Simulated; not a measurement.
# Vibrational modes of ZnO

Zincite (ZnO) in the hexagonal space group P6₃mc; a = 3.187 Å and c = 5.152 Å. The arrows show how the atoms move in three of the vibrations at the zone centre; half a period later all arrows turn round. Modes computed with LDA by linear response (a plane-wave cutoff of 420 eV and 26 × 26 × 15 k-points), at the computed lattice constants.

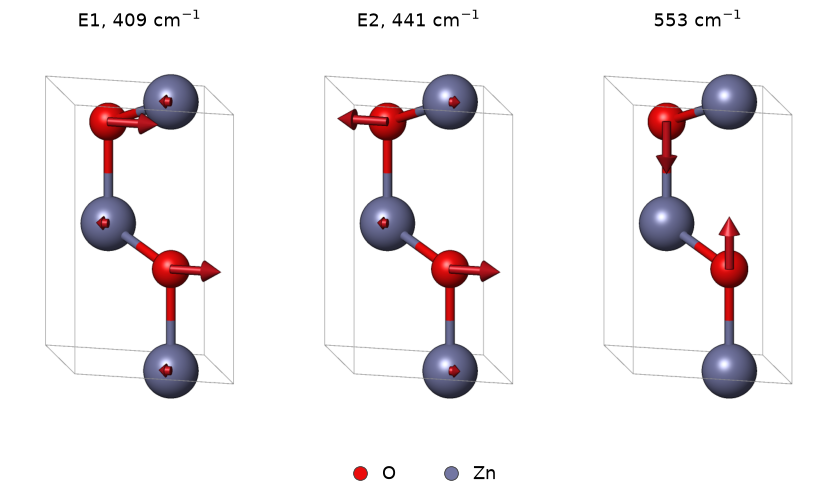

The E1 mode at 409 cm⁻¹ is twofold, so the motion can also point elsewhere; in it O has 80 % of the kinetic energy. The E2 mode at 441 cm⁻¹ is twofold, so the motion can also point elsewhere; in it O has 85 % of the kinetic energy. The mode at 553 cm⁻¹: O has 98 % of the kinetic energy.

Run time: 8.1 min on 4 threads of Arm Neoverse V1, shared host (DFPT phonons, LDA, ZnO, 4 atoms, k-mesh 26×26×15, cutoff 420 eV).
